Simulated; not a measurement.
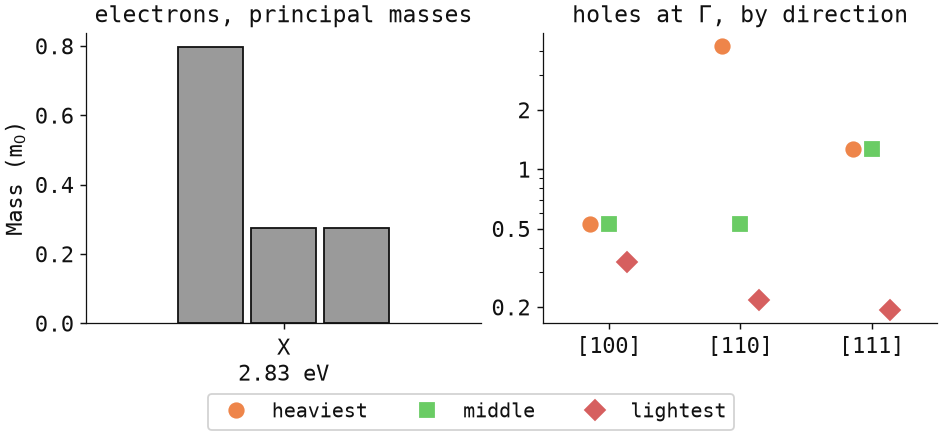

Effective masses at the band extrema of zincblende BeS, space group F-43m (No. 216), 2 atoms in the primitive cell, in a cell relaxed beforehand (cubic a = 4.796 Å), in units of the free-electron mass, from finite differences of the levels. Left, the three principal masses of each conduction valley, with its energy above the valence top; right, the masses of the bands that meet at the valence top.

LDA, all-electron LAPW, no spin polarisation, no spin-orbit coupling, 8×8×8 k mesh.

**What are the masses of the lowest valley?**

It lies at X, 2.83 eV above the valence top, with one mass of 0.798 and two of 0.276. Its 3 equivalent valleys give a density-of-states mass N^(2/3) (m1 m2 m3)^(1/3) = 0.818, and averaged over them a conductivity mass 3/(1/m1 + 1/m2 + 1/m3) = 0.353.

**How do the hole masses depend on direction?**

Along [100] 0.527, 0.527 and 0.337; along [110] 4.21, 0.527 and 0.216; along [111] 1.27, 1.27 and 0.193.

LDA, GGA and most meta-GGA functionals understate gaps. Without spin-orbit coupling the bands that meet at the top aren't the heavy and light holes of experiment. An understated gap makes light masses too light.

Run time: a run of the calculation behind this (2 atoms in its input) took 3.3 s of wall time on one thread of Intel Xeon Platinum 8488C (Sapphire Rapids), with a peak memory of 0.25 GiB. The command was `dft run input.yaml --threads 1 --pin off --max-ram 3072MiB --backend cpu --events-out ev --progress --plain --runs-dir out`. The host was shared with other jobs. The program was a development build.
